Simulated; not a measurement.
**A low-energy model for ThBr4 (I4_1/amd): bands, U and J**

Aim: U, U′ and J for the Th f shell of ThBr4 (I4_1/amd).

Program: an electronic-structure code. Level of theory: non-magnetic LDA, then constrained RPA, plane waves, PAW. Results are calculated unless marked as measured.

## (1) Set-up

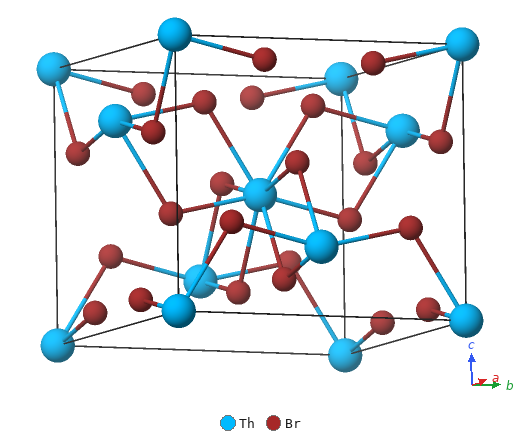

The starting structure, seen from a free direction (thorium blue, bromine red). This picture shows the conventional cell, with its axes. Some periodic images of atoms are drawn too.

The cell and positions come from the Crystallography Open Database and are kept as given unless a step says otherwise. The program's search for lower electronic states was switched off, so nothing shows that the state found is the lowest. Spin-orbit coupling is left out unless a step names it. The default PAW set here is soft_2. Its files were made with PBE.

## (2) LDA bands and orbital weights

This step: DFT, LDA, plane waves, PAW.

Input file input.yaml:

```yaml
crystal:
  lattice:
    - [-4.4655, 4.4655, 3.9815]
    - [4.4655, -4.4655, 3.9815]
    - [4.4655, 4.4655, -3.9815]
  atoms:
    - { symbol: Th, position: [0.0, 0.0, 0.0] }
    - { symbol: Th, position: [0.75, 0.25, 0.5] }
    - { symbol: Br, position: [0.232, 0.921, 0.311] }
    - { symbol: Br, position: [0.671, 0.86, 0.189] }
    - { symbol: Br, position: [0.61, 0.921, 0.689] }
    - { symbol: Br, position: [0.671, 0.482, 0.811] }
    - { symbol: Br, position: [0.518, 0.329, 0.189] }
    - { symbol: Br, position: [0.079, 0.768, 0.689] }
    - { symbol: Br, position: [0.14, 0.329, 0.811] }
    - { symbol: Br, position: [0.079, 0.39, 0.311] }
kpoints:
  mp_grid: { grid: [4, 4, 4] }
  band_path:
    path:
      - [[0.0, 0.0, 0.0], [0.0, 0.0, 0.5], [-0.5, 0.5, 0.5], [0.0, 0.0, 0.0], [0.44874365, 0.44874365, -0.44874365]]
      - [[-0.44874365, 0.55125635, 0.44874365], [-0.5, 0.5, 0.5]]
      - [[0.0, 0.0, 0.5], [0.25, 0.25, 0.25], [0.0, 0.5, 0.0], [0.0, 0.0, 0.0]]
    npoints: 10
hamiltonian:
  xc: lda
scf:
  occupations: { method: gaussian, width: 0.08 }
  n_extra_bands: 28
  max_iter: 150
  lower_state_search: "off"
output:
  eigenvalues: true
  fatbands: true
  write_density: true
  write_potential: true
  elf: true
  volumetric_format: npy
```

Run with:

```bash
$ dft run input.yaml --threads 8 --pin off --max-ram 18432MiB --backend cpu --events-out ev --progress --plain --runs-dir out
```

Numbers of over 12 decimals in the logs are rounded to 6 here.

The program printed:

```text
Th: projections on atomic orbitals take those of the free atom [Xe 4f14 5d10] 5f0 6s2 6p6 6d2 7s2, of charge +0.00 (hamiltonian.pseudopotentials.projection_atoms); the dataset's partial waves leave at most 9.8e-5 of an orbital's norm unspanned inside its sphere
scf.n_extra_bands = 28 over 40 filled bands (N_el = 80.0): the run solves 68 bands
Engine: dft, aarch64-unknown-linux-gnu
Pseudopotentials: kind: paw
Pseudopotential: Th, paw, valence charge 12, recommended cutoff 420 eV (normal), Th.paw
Pseudopotential: Br, paw, valence charge 7, recommended cutoff 420 eV (normal), Br.paw
Functional definition: SPW92
  exchange = slater_x
  correlation = pw_c
Crystal: 10 atoms, lattice volume = 317.575 Å³
Basis set: ecut = 420 eV, 6209 PW (Γ)
Bands: 68, of which v1, the nominal top of the filled ones, is band 40 counted from 1 (39 counted from 0)
Symmetry: 16 space group operations
Space group: I41/amd (ITA 141), of the structure as read, at distance tolerance 6.8e-5 Å
k-points: 13 of 64
Non-local potential: Th, projectors of the file, l = 0: 3, l = 1: 2, l = 2: 2, l = 3: 3
Non-local potential: Br, projectors of the file, l = 0: 2, l = 1: 2, l = 2: 2
PAW form: soft (Blöchl's): semilocal exchange-correlation on the pseudo side does not see the compensation charge
PAW frozen core: Th, regenerated for the run's functional, and the local potential with it (the file was generated under x = pbe(κ = 0.804, μ = 0.219515), c = pbe(β = 0.066725))
PAW frozen core: Br, regenerated for the run's functional, and the local potential with it (the file was generated under x = pbe(κ = 0.804, μ = 0.219515), c = pbe(β = 0.066725))
PAW one-centre angular grid: Th, 590 points (default); XC on 64 Gauss nodes
PAW one-centre angular grid: Br, 110 points (default); XC on 64 Gauss nodes
Initial density: superposition of atomic densities (neutral atoms: chi_scale 0, normalization atom), corrected by the library's trained network
Initial wavefunctions: pseudopotential atomic-orbital guess
Functional: x = slater, c = lda
SCF iter   1: F=—  HF=-47312.656261 eV  |F-HF|=—  |Δ(HF+E_count)|=         —  Δρ=5.00e-3  dr2=3.56e-2  ethr=1.77e-3  ⟨swp⟩=7.0  Hψ=4210  notcnv=0  defer=23
preconditioner: auto → Resta (q_TF=auto, 2.168 Å⁻¹)  ε∞=3.7  [insulator: Δε(μ)=2.815 eV  Ē_g=11.144 eV  σ=0.080 eV  W_gap=1.00  n_scr=54 (ndim 8)  ℏωp=18.2 eV  f_vac=0.036  D(μ)=0.00/eV (n_scr^D=0)  ε∞_Penn≈3.7]
SCF iter   2: F=—  HF=-47312.661567 eV  |F-HF|=—  |Δ(HF+E_count)|=   5.31e-3  Δρ=2.72e-3  dr2=1.08e-2  ethr=4.44e-5  ⟨swp⟩=2.5  Hψ=1654  notcnv=0  defer=85
SCF iter   3: F=—  HF=-47312.663145 eV  |F-HF|=—  |Δ(HF+E_count)|=   1.58e-3  Δρ=3.75e-4  dr2=6.51e-4  ethr=1.36e-5  ⟨swp⟩=1.1  Hψ=685  notcnv=0  defer=85
SCF iter   4: F=—  HF=-47312.663099 eV  |F-HF|=—  |Δ(HF+E_count)|=   4.57e-5  Δρ=1.26e-4  dr2=1.12e-4  ethr=8.13e-7  ⟨swp⟩=2.1  Hψ=1059  notcnv=0  defer=85
SCF iter   5: F=—  HF=-47312.663094 eV  |F-HF|=—  |Δ(HF+E_count)|=   5.47e-6  Δρ=4.21e-5  dr2=9.45e-6  ethr=1.41e-7  ⟨swp⟩=2.0  Hψ=967  notcnv=0  defer=85
SCF iter   6: F=—  HF=-47312.662982 eV  |F-HF|=—  |Δ(HF+E_count)|=   1.11e-4  Δρ=1.17e-5  dr2=8.29e-7  ethr=1.18e-8  ⟨swp⟩=2.4  Hψ=1090  notcnv=0  defer=85
SCF iter   7: F=-47312.662983 eV  HF=-47312.662983 eV  |F-HF|=8.75e-9  |Δ(HF+E_count)|=   3.21e-7  Δρ=2.50e-6  dr2=3.88e-8  ethr=1.25e-10  ⟨swp⟩=10.7  Hψ=3925  notcnv=0
SCF 1 converged in 7 iterations: F = -47312.662983 eV  dr2 = 3.88e-8
  greatest PAW one-centre occupation: 0.981 electrons in one spin orbital (limit 2), on the Th atom at site 1 (counted from 0), in its partial waves of l = 0
NSCF: frozen V_eff on 83 k-points
SCF converged after 7 iterations
Free energy (F): -47312.662983 eV
Harris-Foulkes:  -47312.662983 eV  (|F-HF|=8.75e-9)
Internal energy: -47312.662983 eV  (E = F + TS)
E sigma→0 (E₀):  -47312.662983 eV
Fermi energy:    5.742620 eV
--- Per-component energies (eV) ---
  E_band       = -318.803333
  E_kinetic    = 1521.244042
  E_local      = -3016.531704  (includes V_loc(G=0)·N_el)
  E_nonlocal   = 899.076230
  E_hartree    = 835.050130
  E_xc         = -2862.221515
  E_vxc        = -1196.180249  (∫ρ·V_xc dr)
  E_paw        = -40666.860762  (= ΣΔE_a)
  E_vpaw       = -196.515467  (= ΣTr[D̂ρ^β])
  E_aug_tail   = -0.000003  (compensation charges beyond the density's cutoff)
  E_ewald      = -4024.553249
  E_core_change = 2.133848  (= ΣΔE_core)
  E_smearing   = -0.000000  (= −TS)
  E_closure    = 0.000000  (closes the sum)
  Σ components = -47312.662983   (vs F -47312.662983, Δ=0.00e0)
--- Band table (eV; the first three rows and the last of 13) ---
  k-point 0: bands = [... 36 lower, 3.8636, 3.8636, 3.9870, 4.3115, 7.1737, 7.2706, 7.2875, 7.4764, ... 24 higher]
  k-point 1: bands = [... 36 lower, 3.4310, 3.7284, 3.7862, 4.1850, 7.1919, 7.3052, 7.3165, 7.3864, ... 24 higher]
  k-point 2: bands = [... 36 lower, 3.4191, 3.4191, 3.8983, 3.8983, 7.2837, 7.2837, 7.3651, 7.3651, ... 24 higher]
  k-point 12: bands = [... 36 lower, 3.3542, 3.3542, 3.9393, 3.9393, 7.2838, 7.2838, 7.3145, 7.3145, ... 24 higher]
```

Elapsed: 12 s, on 8 threads of Arm Neoverse V2, shared host; peak memory 1.6 GiB; 95 s of CPU time.

The column dr2 measures how far the density is from self-consistency, as an energy; F and HF (Harris–Foulkes) agree once it is small.

Numbers from this step:

- filled bands: 40
- gap: 2.862 eV
- valence top at: Γ
- conduction bottom at: Γ
- least direct gap: 2.862 eV

The gap is direct, at Γ.

The electronic bands at the labelled points (eV, zero at the Fermi level):

```csv
point,band 37,band 38,band 39,band 40,band 41,band 42,band 43,band 44
Γ,-1.88,-1.88,-1.76,-1.43,1.43,1.53,1.54,1.73
X,-2.32,-2.32,-1.84,-1.84,1.54,1.54,1.62,1.62
M,-2.39,-2.39,-1.80,-1.80,1.54,1.54,1.57,1.57
Γ,-1.88,-1.88,-1.76,-1.43,1.43,1.53,1.54,1.73
Z,-2.54,-2.23,-1.82,-1.82,1.54,1.54,1.55,1.59
jump to Z0,-2.54,-2.23,-1.82,-1.82,1.54,1.54,1.55,1.59
M,-2.39,-2.39,-1.80,-1.80,1.54,1.54,1.57,1.57
jump to X,-2.32,-2.32,-1.84,-1.84,1.54,1.54,1.62,1.62
P,-2.08,-2.08,-1.92,-1.92,1.57,1.57,1.60,1.60
N,-2.10,-2.08,-2.07,-1.88,1.52,1.53,1.56,1.60
Γ,-1.88,-1.88,-1.76,-1.43,1.43,1.53,1.54,1.73
```

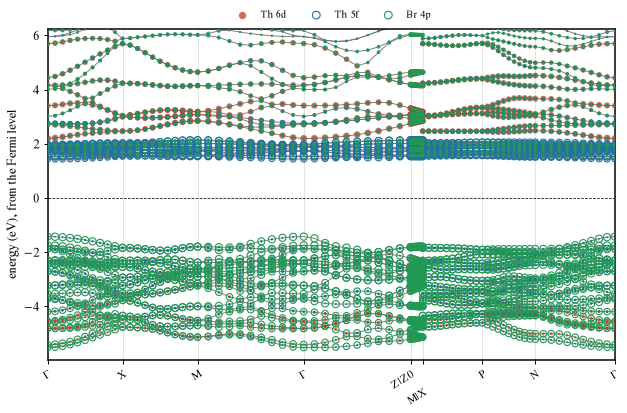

Electronic bands along the path; dots are coloured as in the legend, and their area grows with the weight.

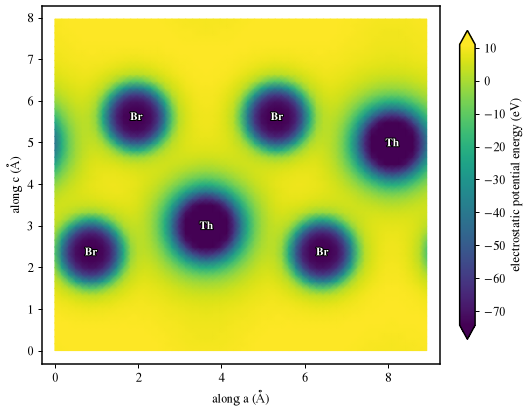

Electrostatic potential energy in the ac plane of the conventional cell at fractional y = 0.000, with atoms of Th and Br within 0.2 Å of it. With pseudopotentials it is smooth inside the atoms' cores, unlike the true potential. The map starts off the cell's origin, so that atoms lie inside it.

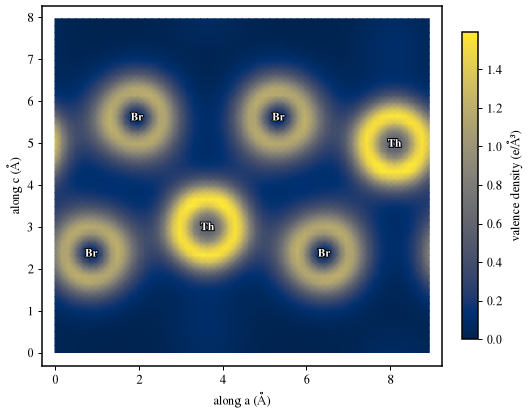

Valence density in the ac plane of the conventional cell at fractional y = 0.000, with atoms of Th and Br within 0.2 Å of it. It is the smooth field of the valence electrons, not physical close to the nuclei. The map starts off the cell's origin, so that atoms lie inside it.

(Part 1 of 3 ends here.)

[Paths, hosts, dates, memory and timing lines, banners, echoed tables and standing remarks are left out of the program output.]

[Logs are printed without paths, hosts, clocks, repeated set-up lines and the standing remarks that a program may print on its own settings, such as how far it seeks lower states.]

[Runs of the session that timed out or met a known fault of the program may be left out.]

[Hosts, paths, dates, database ids (printed as entryN), source tags and the programs' standing remarks are cut or masked in the printed files.]
